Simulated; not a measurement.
**CrSiTe3: easy axis and its convergence**

Wanted: the anisotropy energy of CrSiTe3 on more than one mesh.

Main program and level: unnamed code; PBEsol with U = 3.5 eV on Cr d; plane-wave spin-polarised DFT, collinear, default PAW files, self-consistent single point.

In doubt: warnings of the run leave room for a lower electronic state (in some of the runs), so energies may not be the lowest and differences between runs may mislead.

## Step 1: Set-up

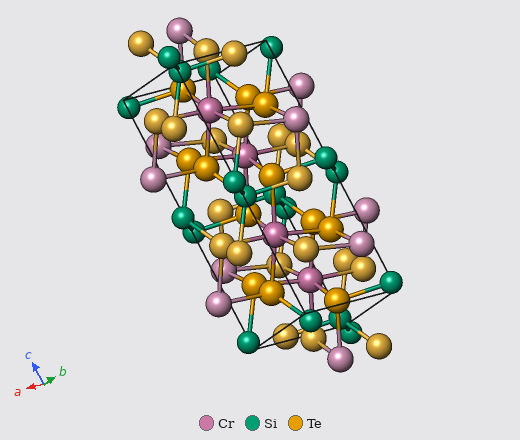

Start, viewed slightly off an axis; chromium pink, silicon teal, tellurium orange. Some periodic images of atoms are drawn too.

This is not the lowest state: the start «ferro ++» had converged 1.5 meV an atom lower before its run was cut in a later stage, so the results are those of an excited state.

## Step 2: The magnetic state

The anisotropy is taken about the antiferromagnetic state from the start «antiferro q=(0,0,1/2) +−+−», the lowest with moments of 3 typed orders that finished (1 did not); other orders were not tried. Wavevectors q are in fractions of the reciprocal vectors of the smallest cell of the crystal, not of the conventional one.

The input, input.yaml:

```yaml
crystal:
  lattice:
    - [3.4152614328, 1.9718021076, 7.2576780084]
    - [-3.4152614328, 1.9718021076, 7.2576780084]
    - [0.0, -7.8872084304, 14.5153560168]
  atoms:
    - { symbol: Cr, position: [0.6661873, 0.6661873, 0.33309365], spin: 3.0 }
    - { symbol: Cr, position: [0.6661873, 0.6661873, 0.83309365], spin: -3.0 }
    - { symbol: Cr, position: [0.3338127, 0.3338127, 0.16690635], spin: 3.0 }
    - { symbol: Cr, position: [0.3338127, 0.3338127, 0.66690635], spin: -3.0 }
    - { symbol: Si, position: [0.05220242, 0.05220242, 0.02610121] }
    - { symbol: Si, position: [0.05220242, 0.05220242, 0.52610121] }
    - { symbol: Si, position: [0.94779758, 0.94779758, 0.47389879] }
    - { symbol: Si, position: [0.94779758, 0.94779758, 0.97389879] }
    - { symbol: Te, position: [0.72118351, 0.07765044, 0.219873895] }
    - { symbol: Te, position: [0.72118351, 0.07765044, 0.719873895] }
    - { symbol: Te, position: [0.43974779, 0.72118351, 0.03882522] }
    - { symbol: Te, position: [0.43974779, 0.72118351, 0.53882522] }
    - { symbol: Te, position: [0.07765044, 0.43974779, 0.360591755] }
    - { symbol: Te, position: [0.07765044, 0.43974779, 0.860591755] }
    - { symbol: Te, position: [0.92234956, 0.56025221, 0.139408245] }
    - { symbol: Te, position: [0.92234956, 0.56025221, 0.639408245] }
    - { symbol: Te, position: [0.56025221, 0.27881649, 0.46117478] }
    - { symbol: Te, position: [0.56025221, 0.27881649, 0.96117478] }
    - { symbol: Te, position: [0.27881649, 0.92234956, 0.280126105] }
    - { symbol: Te, position: [0.27881649, 0.92234956, 0.780126105] }
magnetization:
  spin_polarized: true
kpoints:
  mp_grid: { grid: [6, 6, 3] }
hamiltonian:
  xc: pbesol
  hubbard:
    occupation_matrices:
      a0_more:
        matrix:
          - [0.9915, -0.0025, 0.0, 0.0011, -0.0001]
          - [-0.0025, 0.7794, 0.0003, 0.1335, -0.0011]
          - [0.0, 0.0003, 0.7781, -0.0016, -0.1369]
          - [0.0011, 0.1335, -0.0016, 0.9017, -0.0002]
          - [-0.0001, -0.0011, -0.1369, -0.0002, 0.8986]
      a0_less:
        matrix:
          - [0.0413, -0.0009, -0.0001, 0.0015, 0.0]
          - [-0.0009, 0.1449, -0.0001, -0.0724, 0.0008]
          - [-0.0001, -0.0001, 0.1482, 0.0007, 0.0733]
          - [0.0015, -0.0724, 0.0007, 0.0754, -0.0001]
          - [0.0, 0.0008, 0.0733, -0.0001, 0.0742]
      a1_more:
        matrix:
          - [0.9915, -0.0025, 0.0, 0.0011, -0.0001]
          - [-0.0025, 0.7794, 0.0003, 0.1335, -0.0011]
          - [0.0, 0.0003, 0.7781, -0.0016, -0.1369]
          - [0.0011, 0.1335, -0.0016, 0.9017, -0.0002]
          - [-0.0001, -0.0011, -0.1369, -0.0002, 0.8986]
      a1_less:
        matrix:
          - [0.0413, -0.0009, -0.0001, 0.0015, 0.0]
          - [-0.0009, 0.1449, -0.0001, -0.0724, 0.0008]
          - [-0.0001, -0.0001, 0.1482, 0.0007, 0.0733]
          - [0.0015, -0.0724, 0.0007, 0.0754, -0.0001]
          - [0.0, 0.0008, 0.0733, -0.0001, 0.0742]
    sites:
      - { site: 0, l: d, u_eff: 3.5, starting_ns: [{ spin: up, occupation_matrix: a0_more }, { spin: down, occupation_matrix: a0_less }] }
      - { site: 1, l: d, u_eff: 3.5, starting_ns: [{ spin: up, occupation_matrix: a0_less }, { spin: down, occupation_matrix: a0_more }] }
      - { site: 2, l: d, u_eff: 3.5, starting_ns: [{ spin: up, occupation_matrix: a1_more }, { spin: down, occupation_matrix: a1_less }] }
      - { site: 3, l: d, u_eff: 3.5, starting_ns: [{ spin: up, occupation_matrix: a1_less }, { spin: down, occupation_matrix: a1_more }] }
scf:
  occupations: { method: fermi_dirac, width: 0.05 }
  lower_state_search: "off"
checkpoint:
  write: ground.run
  compress: false
  write_wavefunctions: false
  write_every: 100000
```

Launch:

```console
> dft run input.yaml --threads 8 --pin off --max-ram 15360MiB --backend cpu --events-out ev --progress --plain --runs-dir out
```

Numbers of over 12 decimals in the logs are rounded to 6 here.

The program printed:

```text
Cr: projections on atomic orbitals take those of the free atom [Ne] 3s2 3p6 3d5 4s1, of charge +0.00 (hamiltonian.pseudopotentials.projection_atoms); the dataset's partial waves leave at most 7.0e-7 of an orbital's norm unspanned inside its sphere
Si: projections on atomic orbitals take those of the free atom [Ne] 3s2 3p2, of charge +0.00 (hamiltonian.pseudopotentials.projection_atoms); the dataset's partial waves leave at most 6.1e-8 of an orbital's norm unspanned inside its sphere
Te: projections on atomic orbitals take those of the free atom [Kr] 4d10 5s2 5p4, of charge +0.00 (hamiltonian.pseudopotentials.projection_atoms); the dataset's partial waves leave at most 7.8e-6 of an orbital's norm unspanned inside its sphere
Engine: dft, aarch64-unknown-linux-gnu
Pseudopotentials: kind: paw
Pseudopotential: Cr, paw, valence charge 14, recommended cutoff 420 eV (normal), Cr.paw
Pseudopotential: Si, paw, valence charge 4, recommended cutoff 420 eV (normal), Si.paw
Pseudopotential: Te, paw, valence charge 16, recommended cutoff 420 eV (normal), Te.paw
Functional definition: PBEsol
  exchange = pbesol_x
  correlation = pbesol_c
Crystal: 20 atoms, lattice volume = 586.498 Å³
Basis set: ecut = 420 eV, 11453 PW (Γ)
Bands: 166, of which v1, the nominal top of the filled ones, is band 132 counted from 1 (131 counted from 0)
Symmetry: 2 space group operations
Space group: P-1 (ITA 2), of the structure as read, at distance tolerance 8.4e-5 Å
Magnetic group: BNS 2.7 (UNI 7), of the structure as read, at distance tolerance 8.4e-5 Å
k-points: 56 of 108
Non-local potential: Cr, projectors of the file, l = 0: 3, l = 1: 2, l = 2: 3, l = 3: 1
Non-local potential: Si, projectors of the file, l = 0: 2, l = 1: 2, l = 2: 2
Non-local potential: Te, projectors of the file, l = 0: 2, l = 1: 2, l = 2: 2, l = 3: 2
PAW form: soft (Blöchl's): semilocal exchange-correlation on the pseudo side does not see the compensation charge
PAW frozen core: Cr, regenerated for the run's functional, and the local potential with it (the file was generated under x = pbe(κ = 0.804, μ = 0.219515), c = pbe(β = 0.066725))
PAW frozen core: Si, regenerated for the run's functional, and the local potential with it (the file was generated under x = pbe(κ = 0.804, μ = 0.219515), c = pbe(β = 0.066725))
PAW frozen core: Te, regenerated for the run's functional, and the local potential with it (the file was generated under x = pbe(κ = 0.804, μ = 0.219515), c = pbe(β = 0.066725))
PAW one-centre angular grid: Cr, 590 points (default); XC on 64 Gauss nodes
PAW one-centre angular grid: Si, 110 points (default); XC on 64 Gauss nodes
PAW one-centre angular grid: Te, 590 points (default); XC on 64 Gauss nodes
Initial density: superposition of atomic densities (chi_scale 0.1, normalization cell)
Starting moments: Σ|m| = 12 μB on 4 of 20 sites
Starting magnetic order: antiferromagnet; a translation exchanges its spin sublattices: spin-degenerate at every k-point
Initial wavefunctions: pseudopotential atomic-orbital guess
Functional: x = pbesol(κ = 0.804, μ = 0.123457), c = pbesol(β = 0.046)
SCF iter   1: F=—  HF=-98699.605604 eV  |F-HF|=—  |Δ(HF+E_count)|=         —  Δρ=3.86e-2 (↑3.86e-2 ↓3.86e-2)  dr2=3.67e1  dr2_m=1.41e0  M=0.000 μB ∫|m|=14.489 μB  β_m=1.00  ethr=3.10e-3  ⟨swp⟩=6.0  Hψ=35308  notcnv=0  defer=464
preconditioner: auto → Resta (q_TF=auto, 2.388 Å⁻¹)  ε∞=4.8  [insulator: Δε(μ)=1.538 eV  Ē_g=8.353 eV  σ=0.050 eV  W_gap=1.00  n_scr=130 (ndim 8)  ℏωp=16.2 eV  f_vac=0.045  D(μ)=0.00/eV (n_scr^D=0)  ε∞_Penn≈4.8]
spin=Collinear: Resta preconditioning applied to the charge; magnetization (m = ρ↑ − ρ↓) channel mixes plain (no charge-response kernel on spin).
[...]
SCF iter   8: F=—  HF=-98695.988101 eV  |F-HF|=—  |Δ(HF+E_count)|=   2.60e-2  Δρ=2.75e-4 (↑2.75e-4 ↓2.75e-4)  dr2=6.19e-4  dr2_m=2.70e-4  M=0.000 μB ∫|m|=18.576 μB  β_m=0.58  ethr=2.37e-6  ⟨swp⟩=2.0  Hψ=15177  notcnv=0  defer=1385
SCF iter   9: F=—  HF=-98696.013233 eV  |F-HF|=—  |Δ(HF+E_count)|=   2.51e-2  Δρ=6.23e-4 (↑6.23e-4 ↓6.23e-4)  dr2=8.68e-3  dr2_m=5.55e-4  M=0.000 μB ∫|m|=18.572 μB  β_m=0.55  ethr=2.34e-7  ⟨swp⟩=3.0  Hψ=15935  notcnv=0  defer=1385
SCF iter  10: F=—  HF=-98696.014683 eV  |F-HF|=—  |Δ(HF+E_count)|=   1.45e-3  Δρ=1.43e-4 (↑1.43e-4 ↓1.43e-4)  dr2=5.16e-5  dr2_m=1.01e-4  M=0.000 μB ∫|m|=18.626 μB  β_m=0.78  ethr=2.34e-7  ⟨swp⟩=2.0  Hψ=15358  notcnv=0  defer=1385
SCF iter  11: F=—  HF=-98696.014637 eV  |F-HF|=—  |Δ(HF+E_count)|=   4.59e-5  Δρ=5.82e-5 (↑5.82e-5 ↓5.82e-5)  dr2=4.23e-5  dr2_m=1.10e-5  M=0.000 μB ∫|m|=18.643 μB  β_m=0.89  ethr=1.95e-8  ⟨swp⟩=2.0  Hψ=16336  notcnv=0  defer=1385
SCF iter  12: F=—  HF=-98696.014644 eV  |F-HF|=—  |Δ(HF+E_count)|=   7.16e-6  Δρ=1.40e-5 (↑1.40e-5 ↓1.40e-5)  dr2=3.39e-6  dr2_m=5.19e-7  M=0.000 μB ∫|m|=18.647 μB  β_m=0.94  ethr=1.60e-8  ⟨swp⟩=2.0  Hψ=10297  notcnv=0  defer=1385
SCF iter  13: F=-98696.014644 eV  HF=-98696.014644 eV  |F-HF|=2.61e-8  |Δ(HF+E_count)|=   3.94e-7  Δρ=1.35e-6 (↑1.35e-6 ↓1.35e-6)  dr2=7.33e-8  dr2_m=1.12e-9  M=0.000 μB ∫|m|=18.648 μB  ethr=3.79e-11  ⟨swp⟩=2.4  Hψ=28873  notcnv=0
SCF 1 converged in 13 iterations: F = -98696.014644 eV  dr2 = 7.33e-8
[...]
SCF converged after 13 iterations
Magnetization: 0.0000 μB (132.0000 up, 132.0000 down)
Absolute magnetization: 18.6861 μB (∫|ρ↑−ρ↓|, with the PAW one-centre terms)
Spin contamination: 8.3010 ħ² per cell (⟨S²⟩ above its minimum at these occupations)
Per-site moments (μB) at R_I (Å): [(3.562811, 1.152251), (-3.562811, 1.152251), (3.562811, 1.152251), (-3.562811, 1.152251), (0.000612783, 0.937699), (-0.000612783, 0.937699), (0.000612783, 0.937699), (-0.000612783, 0.937699), (-0.119065, 1.041643), (0.119065, 1.041643), (0.00105001, 1.041643), (-0.00105001, 1.041643), (-0.119633, 1.041643), (0.119633, 1.041643), (-0.119633, 1.041643), (0.119633, 1.041643), (0.00105001, 1.041643), (-0.00105001, 1.041643), (-0.119065, 1.041643), (0.119065, 1.041643)]
Free energy (F): -98696.014644 eV
Harris-Foulkes:  -98696.014644 eV  (|F-HF|=2.61e-8)
Internal energy: -98696.014141 eV  (E = F + TS)
E sigma→0 (E₀):  -98696.014393 eV
Entropy (-TS):   -0.000504 eV (-0.025 meV/atom)
Fermi energy:    7.834857 eV
--- Per-component energies (eV) ---
  E_band       = -4455.348571
  E_kinetic    = 3696.469648
  E_local      = -27574.542959  (includes V_loc(G=0)·N_el)
  E_nonlocal   = -3245.782690
  E_hartree    = 15190.634539
  E_xc         = -2245.273401
  E_vxc        = -2136.259861  (∫ρ·V_xc dr)
  E_hubbard    = 5.973547  (on-site DFT+U / exact-exchange correction)
  E_vhub       = -21.873306  (the Hubbard potential's part of the band-sum identity)
  E_paw        = -61699.841935  (= ΣΔE_a)
  E_vpaw       = -5554.630080  (= ΣTr[D̂ρ^β])
  E_aug_tail   = -0.000659  (compensation charges beyond the density's cutoff)
  E_ewald      = -22828.914254
  E_core_change = 5.264023  (= ΣΔE_core)
  E_smearing   = -0.000504  (= −TS)
  E_closure    = -0.000000  (closes the sum)
  Σ components = -98696.014644   (vs F -98696.014644, Δ=0.00e0)
--- Specified on-site occupations, and those of the state reported ---
  electrons in the specified blocks: 19.3332 specified, 19.3259 found
  site 1 (l=d) ↓: largest change of an orbital's occupation 0.0117; electrons 4.3493 specified, 4.3615 found; spectral distance 0.0091
  site 3 (l=d) ↓: largest change of an orbital's occupation 0.0117; electrons 4.3493 specified, 4.3615 found; spectral distance 0.0091
  site 0 (l=d) ↑: largest change of an orbital's occupation 0.0117; electrons 4.3493 specified, 4.3615 found; spectral distance 0.0091
  site 2 (l=d) ↑: largest change of an orbital's occupation 0.0117; electrons 4.3493 specified, 4.3615 found; spectral distance 0.0091
  site 0 (l=d) ↓: largest change of an orbital's occupation 0.0091; electrons 0.4840 specified, 0.4700 found; spectral distance 0.0098
  site 2 (l=d) ↓: largest change of an orbital's occupation 0.0091; electrons 0.4840 specified, 0.4700 found; spectral distance 0.0098
  site 1 (l=d) ↑: largest change of an orbital's occupation 0.0091; electrons 0.4840 specified, 0.4700 found; spectral distance 0.0098
  site 3 (l=d) ↑: largest change of an orbital's occupation 0.0091; electrons 0.4840 specified, 0.4700 found; spectral distance 0.0098
Occupation matrices written to <dir>
```

Run time: 2.9 min. Hardware: 8 threads of Arm Neoverse N1, shared host; peak memory 10 GiB.

Site moment by atom:

| atom | site moment (μB) |
| --- | --- |
| Cr1 | 3.56 |
| Cr2 | -3.56 |
| Cr3 | 3.56 |
| Cr4 | -3.56 |
| Si5 | 0.00 |
| Si6 | 0.00 |
| Si7 | 0.00 |
| Si8 | 0.00 |
| Te9 | -0.12 |
| Te10 | 0.12 |
| Te11 | 0.00 |
| Te12 | 0.00 |
| Te13 | -0.12 |
| Te14 | 0.12 |
| Te15 | -0.12 |
| Te16 | 0.12 |
| Te17 | 0.00 |
| Te18 | 0.00 |
| Te19 | -0.12 |
| Te20 | 0.12 |

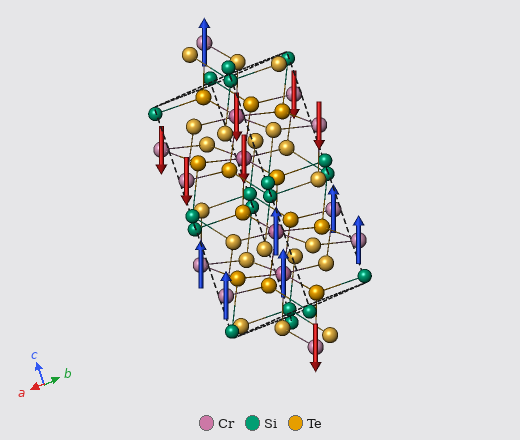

Site moment as arrows, the longest 3.56 μB. Up and down stand for the sign. Arrows give size and sign along the axis of quantisation, drawn up and down the page. The two directions have two colours. Some periodic images of atoms are drawn too.

## Step 3: Anisotropy on a 4×4×2 mesh

Without spin–orbit coupling the computed energy does not depend on the moments' direction. This run adds it in second variation and turns the moments along several directions.

The input, input.yaml:

```yaml
crystal:
  lattice:
    - [3.4152614328, 1.9718021076, 7.2576780084]
    - [-3.4152614328, 1.9718021076, 7.2576780084]
    - [0.0, -7.8872084304, 14.5153560168]
  atoms:
    - { symbol: Cr, position: [0.6661873, 0.6661873, 0.33309365], spin: 3.6 }
    - { symbol: Cr, position: [0.6661873, 0.6661873, 0.83309365], spin: -3.6 }
    - { symbol: Cr, position: [0.3338127, 0.3338127, 0.16690635], spin: 3.6 }
    - { symbol: Cr, position: [0.3338127, 0.3338127, 0.66690635], spin: -3.6 }
    - { symbol: Si, position: [0.05220242, 0.05220242, 0.02610121] }
    - { symbol: Si, position: [0.05220242, 0.05220242, 0.52610121] }
    - { symbol: Si, position: [0.94779758, 0.94779758, 0.47389879] }
    - { symbol: Si, position: [0.94779758, 0.94779758, 0.97389879] }
    - { symbol: Te, position: [0.72118351, 0.07765044, 0.219873895] }
    - { symbol: Te, position: [0.72118351, 0.07765044, 0.719873895] }
    - { symbol: Te, position: [0.43974779, 0.72118351, 0.03882522] }
    - { symbol: Te, position: [0.43974779, 0.72118351, 0.53882522] }
    - { symbol: Te, position: [0.07765044, 0.43974779, 0.360591755] }
    - { symbol: Te, position: [0.07765044, 0.43974779, 0.860591755] }
    - { symbol: Te, position: [0.92234956, 0.56025221, 0.139408245] }
    - { symbol: Te, position: [0.92234956, 0.56025221, 0.639408245] }
    - { symbol: Te, position: [0.56025221, 0.27881649, 0.46117478] }
    - { symbol: Te, position: [0.56025221, 0.27881649, 0.96117478] }
    - { symbol: Te, position: [0.27881649, 0.92234956, 0.280126105] }
    - { symbol: Te, position: [0.27881649, 0.92234956, 0.780126105] }
magnetization:
  spin_polarized: true
kpoints:
  mp_grid: { grid: [6, 6, 3] }
hamiltonian:
  xc: pbesol
  hubbard:
    sites: [{ species: Cr, l: d, u_eff: 3.5, starting_ns: occupation_matrices }]
scf:
  occupations: { method: fermi_dirac, width: 0.05 }
  lower_state_search: "off"
output:
  eigenstates:
    nscf_kmesh: { grid: [4, 4, 2] }
    top_band: c264
    magnetocrystalline_anisotropy: {}
checkpoint:
  read: ground.run
```

The program printed:

```text
Warning: checkpoint.read: this deck types DFT+U occupations (hamiltonian.hubbard.sites[].starting_ns) that are not shown to be those of the saved run. The run lays them and its moments on the saved charge alone, without the saved matrices and orbitals. Where it can, it adopts starting moments for atoms that the deck gives none. It can end on another state than the saved one. A deck that types no starting_ns takes the saved state as far as its other differences allow
[...]
hamiltonian.hubbard.sites[].starting_ns: atoms 0, 1, 2, 3 take their starting occupation matrices from occupation_matrices, whose run converged
[...]
Crystal: 20 atoms, lattice volume = 586.498 Å³
Basis set: ecut = 420 eV, 11453 PW (Γ)
Bands: 168, of which v1, the nominal top of the filled ones, is band 132 counted from 1 (131 counted from 0)
Symmetry: 2 space group operations
[...]
k-points: 56 of 108
[...]
Starting moments: Σ|m| = 14.4 μB on 4 of 20 sites
[...]
the translation (0, 0, 0.5) carries every atom to within crystal.symmetry.tolerance of an atom of its element with the starting moment reversed, but both spin channels are solved: the run starts from a saved state that isn't shown to keep it, or this solve from the single point that its walk made first
iter 1 solved again at ethr=2.22e-4 eV; its pass at ethr=3.10e-3 eV (dr2=5.86e-1 eV) is discarded
[...]
SCF iter  13: F=-98696.014644 eV  HF=-98696.014644 eV  |F-HF|=4.79e-9  |Δ(HF+E_count)|=   1.12e-9  Δρ=6.53e-7 (↑6.53e-7 ↓2.54e-7)  dr2=5.58e-9  dr2_m=3.68e-10  M=0.000 μB ∫|m|=18.648 μB  ethr=9.92e-12  ⟨swp⟩=1.1  Hψ=49983  notcnv=0
SCF 1 converged in 13 iterations: F = -98696.014644 eV  dr2 = 5.58e-9
[...]
NSCF: frozen V_eff on 20 k-points
Magnetocrystalline anisotropy: 0 of 20 k-points coupled
Magnetocrystalline anisotropy: 6 of 20 k-points coupled
[...]
Magnetocrystalline anisotropy: 20 of 20 k-points coupled
SCF converged after 13 iterations
an eigenvalue changed by more than its tolerance at an iteration that met the thresholds in force, so the SCF went on 1 time: the last check found none over its tolerance
Magnetization: 0.0000 μB (132.0000 up, 132.0000 down)
Absolute magnetization: 18.6865 μB (∫|ρ↑−ρ↓|, with the PAW one-centre terms)
[...]
Per-site moments (μB) at R_I (Å): [(3.562854, 1.152251), (-3.562845, 1.152251), (3.562854, 1.152251), (-3.562845, 1.152251), (0.000612757, 0.937699), (-0.000613001, 0.937699), (0.000612757, 0.937699), (-0.000613001, 0.937699), (-0.119072, 1.041643), (0.119071, 1.041643), (0.00104957, 1.041643), (-0.00105044, 1.041643), (-0.119640, 1.041643), (0.119639, 1.041643), (-0.119640, 1.041643), (0.119639, 1.041643), (0.00104957, 1.041643), (-0.00105044, 1.041643), (-0.119072, 1.041643), (0.119071, 1.041643)]
Free energy (F): -98696.014644 eV
[...]
Internal energy: -98696.014141 eV  (E = F + TS)
E sigma→0 (E₀):  -98696.014393 eV
Entropy (-TS):   -0.000504 eV (-0.025 meV/atom)
Fermi energy:    7.834853 eV
[...]
--- Specified on-site occupations, and those of the state reported ---
  electrons in the specified blocks: 19.3259 specified, 19.3260 found
[...]
--- Band table (eV; the first three rows and the last of 112) ---
  k-point 0 ↑: bands = [... 128 lower, 7.0435, 7.1617, 7.5379, 7.5529, 8.3663, 8.4872, 8.5217, 8.7464, ... 32 higher]
  k-point 1 ↑: bands = [... 128 lower, 6.8968, 7.1080, 7.1647, 7.3272, 8.3909, 8.4509, 8.5172, 8.6482, ... 32 higher]
  k-point 2 ↑: bands = [... 128 lower, 6.8605, 6.9952, 7.1557, 7.3333, 8.3521, 8.4022, 8.5987, 8.6212, ... 32 higher]
  k-point 55 ↓: bands = [... 128 lower, 6.8462, 6.8987, 7.0098, 7.3152, 8.2129, 8.3000, 8.4731, 8.6131, ... 32 higher]
Occupation matrices written to <dir>
```

It took 16 min on 8 threads; peak memory 12 GiB.

Numbers from this step:

```
free energy                     : -98696.0146 eV
gap by band count               : 0.5923 eV
symmetry operations             : 2
final state                     : antiferromagnetic
electrons in the Hubbard shells : 4.832, 4.831, 4.832, 4.831 electrons
kernel scale                    : 1.044
Goldstone residual              : 0.01380
```

Force theorem, second variation; meV a cell from the first direction. Anisotropy, by row:

| x | y | z | energy (meV) | energy tetrahedra (meV) | beyond first order (meV) | on atom Cr1 (meV) | on atom Cr2 (meV) | on atom Cr3 (meV) | on atom Cr4 (meV) | on atom Si5 (meV) |
| --- | --- | --- | --- | --- | --- | --- | --- | --- | --- | --- |
| 1 | 0 | 0 | 0 | 0 | 0.01052 | 0 | 0 | 0 | 0 | 0 |
| 0 | 1 | 0 | 13.14 | 13.27 | 0.01224 | -0.009239 | -0.009239 | -0.009239 | -0.009239 | 0.006088 |
| 0 | 0 | 1 | 2.313 | 2.348 | 0.0123 | -0.3111 | -0.3111 | -0.3111 | -0.3111 | 0.002773 |
| 0.7071 | 0.7071 | 0 | 6.55 | 6.59 | 0.01363 | 0.002321 | 0.002321 | 0.002321 | 0.002321 | 0.00272 |
| 0.7071 | -0.7071 | 0 | 6.478 | 6.552 | 0.01391 | -0.0112 | -0.0112 | -0.0112 | -0.0112 | 0.003328 |
| 0 | 0.7071 | 0.7071 | 7.69 | 7.777 | 0.01293 | -0.1624 | -0.1624 | -0.1624 | -0.1624 | 0.004502 |
| 0 | 0.7071 | -0.7071 | 7.726 | 7.8 | 0.01279 | -0.158 | -0.158 | -0.158 | -0.158 | 0.0043 |
| 0.7071 | 0 | 0.7071 | -0.09641 | -0.05248 | 0.008016 | -0.1418 | -0.1418 | -0.1418 | -0.1418 | -2.61e-4 |
| -0.7071 | 0 | 0.7071 | 2.406 | 2.397 | 0.01621 | -0.169 | -0.169 | -0.169 | -0.169 | 0.003063 |
| 0.36 | 0.48 | 0.8 | 3.771 | 3.836 | 0.01159 | -0.1928 | -0.1928 | -0.1928 | -0.1928 | 0.002176 |

Energies count from the first direction. A cell here is the cell of the run, with 20 atoms. «Beyond first order» is the run's estimate of what its approximation leaves out. The last columns give the parts found on single atoms (the first five of 20), which need not add up to the whole.

The directions spread over 13.2 meV a cell, the easiest of those tried, (0.71, 0.00, 0.71), lying 45° from the conventional c axis. The largest of the run's measures of uncertainty (scatter between sub-meshes where computed, gap between the sums, terms beyond first order) is 0.135 meV.

(Part 1 of 2 ends here.)

[Logs and program files are shortened in this print: banners, set-up blocks, solver, clock and traceback lines can be left out without a mark of their own.]

[Logs are printed without paths, hosts, clocks, repeated set-up lines and the standing remarks that a program may print on its own settings, such as how far it seeks lower states.]

[Hosts, paths, dates, database ids (printed as entryN), source tags and the programs' standing remarks are cut or masked in the printed files.]

[Where a cell is said to come from a database of computed structures, the database is the Materials Project.]
